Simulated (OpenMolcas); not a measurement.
Multiconfigurational calculation for Mn³⁺

Mn³⁺, among 4 point charges of −1 e at 1.71 Å, square (D4h), whose field is part of the energies. Computed at this level: state-averaged SS-CASPT2, IPEA shift 0.25, imaginary shift 0.1 hartree, closed shells 3s 3p correlated, active space 4 electrons in the shell 3d, basis ANO-RCC-VDZP, DKH2 scalar Hamiltonian, spin-orbit coupling by RASSI with atomic mean-field integrals (OpenMolcas).

### Input file
```
&GATEWAY
Coord
1

Mn 0.0 0.0 0.0
Basis=ANO-RCC-VDZP
Group=XYZ
NoMove
AngMom=0.0 0.0 0.0
AMFI
XField
2 Angstrom 0
1.710000 0.000000 0.000000 -1.000000
0.000000 1.710000 0.000000 -1.000000
&SEWARD
&RASSCF
FileOrb=start.orb
Symmetry=1
Spin=5
nActEl=4 0 0
Inactive=3 6
Ras2=5 0
CIRoot=5 5 1
SDav=5
CIMx=300
Iter=120 100
PrWF=0.3
OrbListing=Nothing
MaxOrb=0
>>> COPY $Project.JobIph JOB001
&RASSCF
FileOrb=start.orb
Symmetry=1
Spin=3
nActEl=4 0 0
Inactive=3 6
Ras2=5 0
CIRoot=45 45 1
SDav=45
CIMx=300
Iter=120 100
PrWF=0.3
OrbListing=Nothing
MaxOrb=0
>>> COPY $Project.JobIph JOB002
&RASSCF
FileOrb=start.orb
Symmetry=1
Spin=1
nActEl=4 0 0
Inactive=3 6
Ras2=5 0
CIRoot=50 50 1
SDav=50
CIMx=300
Iter=120 100
PrWF=0.3
OrbListing=Nothing
MaxOrb=0
>>> COPY $Project.JobIph JOB003
&RASSI
NrOfJobIphs=3 5 45 50
1 2 3 4 5
1 2 3 4 5 6 7 8 9 10 11 12 13 14 15 16 17 18 19 20 21 22 23 24 25 26 27
28 29 30 31 32 33 34 35 36 37 38 39 40 41 42 43 44 45
1 2 3 4 5 6 7 8 9 10 11 12 13 14 15 16 17 18 19 20 21 22 23 24 25 26 27
28 29 30 31 32 33 34 35 36 37 38 39 40 41 42 43 44 45 46 47 48 49 50
IphNames
JOB001
JOB002
JOB003
EJob
SpinOrbit
DIPRint=1.0
SOCoupling=1000.0
Subsets=2
Property=9
'ANGMOM' 1 'ANGMOM' 2 'ANGMOM' 3 'MLTPL  1' 1 'MLTPL  1' 2 'MLTPL  1' 3
'AMFI' 1 'AMFI' 2 'AMFI' 3
SOProperty=3
'ANGMOM' 1 'ANGMOM' 2 'ANGMOM' 3
>>> COPY JOB001 $Project.JobIph
&CASPT2
Multistate=5 1 2 3 4 5
NoMult
Frozen=2 3
IPEA=0.25
Imaginary=0.1
MaxIter=60
WThr=0.0 0.3 0.05
PrWF=0.5
NoMix
>>> COPY JOB002 $Project.JobIph
&CASPT2
Multistate=45 1 2 3 4 5 6 7 8 9 10 11 12 13 14 15 16 17 18 19 20 21 22
23 24 25 26 27 28 29 30 31 32 33 34 35 36 37 38 39 40 41 42 43 44 45
NoMult
Frozen=2 3
IPEA=0.25
Imaginary=0.1
MaxIter=60
WThr=0.0 0.3 0.05
PrWF=0.5
NoMix
>>> COPY JOB003 $Project.JobIph
&CASPT2
Multistate=50 1 2 3 4 5 6 7 8 9 10 11 12 13 14 15 16 17 18 19 20 21 22
23 24 25 26 27 28 29 30 31 32 33 34 35 36 37 38 39 40 41 42 43 44 45 46
47 48 49 50
NoMult
Frozen=2 3
IPEA=0.25
Imaginary=0.1
MaxIter=60
WThr=0.0 0.3 0.05
PrWF=0.5
NoMix
```

The file start.orb holds starting orbitals from an earlier step. A driver script formed the levels outside the program, from RASSI's spin-orbit matrix and the CASPT2 energies (for multi-state variants, the effective Hamiltonian), averaged over the components of each term or state. The log and the time are those of the CASPT2 step.

Command:
```bash
OMP_NUM_THREADS=1 MOLCAS_MEM=1689 MOLCAS_PROJECT=a pymolcas a.inp > a.log  # once for each step of the input, in one work folder
```

### Log (extracts)
```
--- CASPT2 ---
Orbital specifications:
      -----------------------

      Symmetry species                           1   2
                                                ag  au
      Frozen orbitals                            2   3
      Inactive orbitals                          1   3
      Active orbitals                            5   0
      Secondary orbitals                         7  13
      Deleted orbitals                           0   0
      Number of basis functions                 15  19
Type of calculation                        SS-CASPT2
      Fock operator                              state-specific
      IPEA shift                                 0.25
      Real shift                                 0.00
      Imaginary shift                            0.10
      The input orbitals will be transformed to quasi-canonical
Reference energy:       -1159.1540566508
      E2 (Non-variational):      -0.2620694379
      Shift correction:          -0.0000775737
      E2 (Variational):          -0.2621470116
      Total energy:           -1159.4162036624
      Residual norm:              0.0000006764
      Reference weight:           0.96026
      Contributions to the CASPT2 correlation energy
      Active & Virtual Only:         -0.0332124162
      One Inactive Excited:          -0.1274512434
      Two Inactive Excited:          -0.1014057782
Reference energy:       -1159.1382602899
      E2 (Non-variational):      -0.2604634003
      Shift correction:          -0.0000738903
      E2 (Variational):          -0.2605372906
      Total energy:           -1159.3987975805
      Residual norm:              0.0000007755
      Reference weight:           0.96092
      Contributions to the CASPT2 correlation energy
      Active & Virtual Only:         -0.0322728611
      One Inactive Excited:          -0.1270418138
      Two Inactive Excited:          -0.1011487253
::    CASPT2 Root  1     Total energy:  -1159.41620366
::    CASPT2 Root  2     Total energy:  -1159.39879758
::    CASPT2 Root  3     Total energy:  -1159.37059566
::    CASPT2 Root  4     Total energy:  -1159.37059566
::    CASPT2 Root  5     Total energy:  -1159.36345199
--- CASPT2 ---
Orbital specifications:
      -----------------------

      Symmetry species                           1   2
                                                ag  au
      Frozen orbitals                            2   3
      Inactive orbitals                          1   3
      Active orbitals                            5   0
      Secondary orbitals                         7  13
      Deleted orbitals                           0   0
      Number of basis functions                 15  19
Type of calculation                        SS-CASPT2
      Fock operator                              state-specific
      IPEA shift                                 0.25
      Real shift                                 0.00
      Imaginary shift                            0.10
      The input orbitals will be transformed to quasi-canonical
Reference energy:       -1159.0414747585
      E2 (Non-variational):      -0.2684433801
      Shift correction:          -0.0000893011
      E2 (Variational):          -0.2685326811
      Total energy:           -1159.3100074396
      Residual norm:              0.0000002648
      Reference weight:           0.95805
      Contributions to the CASPT2 correlation energy
      Active & Virtual Only:         -0.0346792289
      One Inactive Excited:          -0.1356910344
      Two Inactive Excited:          -0.0980731168
Reference energy:       -1159.0405510597
      E2 (Non-variational):      -0.2687775278
      Shift correction:          -0.0000914879
      E2 (Variational):          -0.2688690157
      Total energy:           -1159.3094200754
      Residual norm:              0.0000003219
      Reference weight:           0.95782
      Contributions to the CASPT2 correlation energy
      Active & Virtual Only:         -0.0348906930
      One Inactive Excited:          -0.1356686568
      Two Inactive Excited:          -0.0982181780
::    CASPT2 Root  1     Total energy:  -1159.31000744
::    CASPT2 Root  2     Total energy:  -1159.30942008
::    CASPT2 Root  3     Total energy:  -1159.30942007
::    CASPT2 Root  4     Total energy:  -1159.30683685
::    CASPT2 Root  5     Total energy:  -1159.30088631
::    CASPT2 Root  6     Total energy:  -1159.29705849
::    CASPT2 Root  7     Total energy:  -1159.29705849
::    CASPT2 Root  8     Total energy:  -1159.29216242
::    CASPT2 Root  9     Total energy:  -1159.29386223
::    CASPT2 Root 10     Total energy:  -1159.29595596
::    CASPT2 Root 11     Total energy:  -1159.29595595
::    CASPT2 Root 12     Total energy:  -1159.29459385
::    CASPT2 Root 13     Total energy:  -1159.28947226
::    CASPT2 Root 14     Total energy:  -1159.28431484
::    CASPT2 Root 15     Total energy:  -1159.28431484
::    CASPT2 Root 16     Total energy:  -1159.28562361
::    CASPT2 Root 17     Total energy:  -1159.28090117
::    CASPT2 Root 18     Total energy:  -1159.28090118
::    CASPT2 Root 19     Total energy:  -1159.27095542
::    CASPT2 Root 20     Total energy:  -1159.27392721
::    CASPT2 Root 21     Total energy:  -1159.26845854
::    CASPT2 Root 22     Total energy:  -1159.26845854
::    CASPT2 Root 23     Total energy:  -1159.26560464
::    CASPT2 Root 24     Total energy:  -1159.26099936
::    CASPT2 Root 25     Total energy:  -1159.26099935
::    CASPT2 Root 26     Total energy:  -1159.25799981
::    CASPT2 Root 27     Total energy:  -1159.25052790
::    CASPT2 Root 28     Total energy:  -1159.24465904
::    CASPT2 Root 29     Total energy:  -1159.24356855
::    CASPT2 Root 30     Total energy:  -1159.24356854
--- CASPT2 ---
Orbital specifications:
      -----------------------

      Symmetry species                           1   2
                                                ag  au
      Frozen orbitals                            2   3
      Inactive orbitals                          1   3
      Active orbitals                            5   0
      Secondary orbitals                         7  13
      Deleted orbitals                           0   0
      Number of basis functions                 15  19
Type of calculation                        SS-CASPT2
      Fock operator                              state-specific
      IPEA shift                                 0.25
      Real shift                                 0.00
      Imaginary shift                            0.10
      The input orbitals will be transformed to quasi-canonical
Reference energy:       -1158.9916757921
      E2 (Non-variational):      -0.2696370297
      Shift correction:          -0.0000934706
      E2 (Variational):          -0.2697305003
      Total energy:           -1159.2614062924
      Residual norm:              0.0000001666
      Reference weight:           0.95755
      Contributions to the CASPT2 correlation energy
      Active & Virtual Only:         -0.0336006707
      One Inactive Excited:          -0.1418927709
      Two Inactive Excited:          -0.0941435881
Reference energy:       -1158.9909164702
      E2 (Non-variational):      -0.2699897645
      Shift correction:          -0.0000939455
      E2 (Variational):          -0.2700837100
      Total energy:           -1159.2610001802
      Residual norm:              0.0000001538
      Reference weight:           0.95751
      Contributions to the CASPT2 correlation energy
      Active & Virtual Only:         -0.0336348382
      One Inactive Excited:          -0.1418742913
      Two Inactive Excited:          -0.0944806350
::    CASPT2 Root  1     Total energy:  -1159.26140629
::    CASPT2 Root  2     Total energy:  -1159.26100018
::    CASPT2 Root  3     Total energy:  -1159.26100018
::    CASPT2 Root  4     Total energy:  -1159.26015793
::    CASPT2 Root  5     Total energy:  -1159.24413659
::    CASPT2 Root  6     Total energy:  -1159.24665923
::    CASPT2 Root  7     Total energy:  -1159.24665923
::    CASPT2 Root  8     Total energy:  -1159.25220492
::    CASPT2 Root  9     Total energy:  -1159.25118383
::    CASPT2 Root 10     Total energy:  -1159.24949687
::    CASPT2 Root 11     Total energy:  -1159.24827789
::    CASPT2 Root 12     Total energy:  -1159.24827790
::    CASPT2 Root 13     Total energy:  -1159.24968644
::    CASPT2 Root 14     Total energy:  -1159.23456646
::    CASPT2 Root 15     Total energy:  -1159.23686273
::    CASPT2 Root 16     Total energy:  -1159.21924536
::    CASPT2 Root 17     Total energy:  -1159.22656596
::    CASPT2 Root 18     Total energy:  -1159.22656596
::    CASPT2 Root 19     Total energy:  -1159.22510037
::    CASPT2 Root 20     Total energy:  -1159.22510036
::    CASPT2 Root 21     Total energy:  -1159.21601334
::    CASPT2 Root 22     Total energy:  -1159.21446553
::    CASPT2 Root 23     Total energy:  -1159.20663040
::    CASPT2 Root 24     Total energy:  -1159.20586539
::    CASPT2 Root 25     Total energy:  -1159.20211741
::    CASPT2 Root 26     Total energy:  -1159.20211742
::    CASPT2 Root 27     Total energy:  -1159.19908691
::    CASPT2 Root 28     Total energy:  -1159.19913604
::    CASPT2 Root 29     Total energy:  -1159.19140414
::    CASPT2 Root 30     Total energy:  -1159.17860702
```

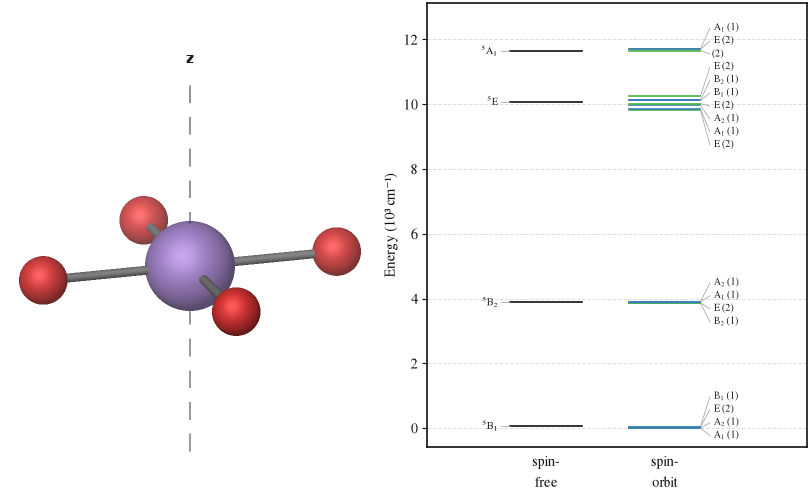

*Mn³⁺ (3d⁴) among 4 point charges of −1 e at 1.71 Å, arranged as: square (D4h), with its levels. Labels give the representation in O, Td, D4 or D3 as the site allows (double group for half-integer spin) where it could be assigned and, in brackets, the degeneracy; spin-free states, where drawn, share the zero of the spin-orbit levels.*

The ground level is A₁, non-degenerate, 100 % from states of spin multiplicity 5. The next level lies only 0.052 cm⁻¹ higher, so the two form a quasi-doublet; the first real gap is 34 cm⁻¹. The lowest spin-free state is ⁵B₁, from the free-ion D term; of the same spin there follow at 3,820 cm⁻¹ (⁵B₂), 10,000 cm⁻¹ (⁵E) and 11,600 cm⁻¹ (⁵A₁) above it.

### Summary

- outcome: converged
- energy of the lowest spin-free term: −1159.41620 hartree
- energy of the lowest spin-orbit level: −1159.41650 hartree
- CASPT2 correlation energy: −0.2621 hartree
- largest spread among components of a term: 0.0 cm⁻¹
- lowest reference weight: 0.949
- hardware: 1 thread of Intel Xeon (Granite Rapids), 192 GiB of memory available, shared host
- wall time: 3.8 s

### Remarks

To bear in mind: point charges lack covalency, field too small at true ligand charges; small active space favours high spin, ground spin may be wrong.
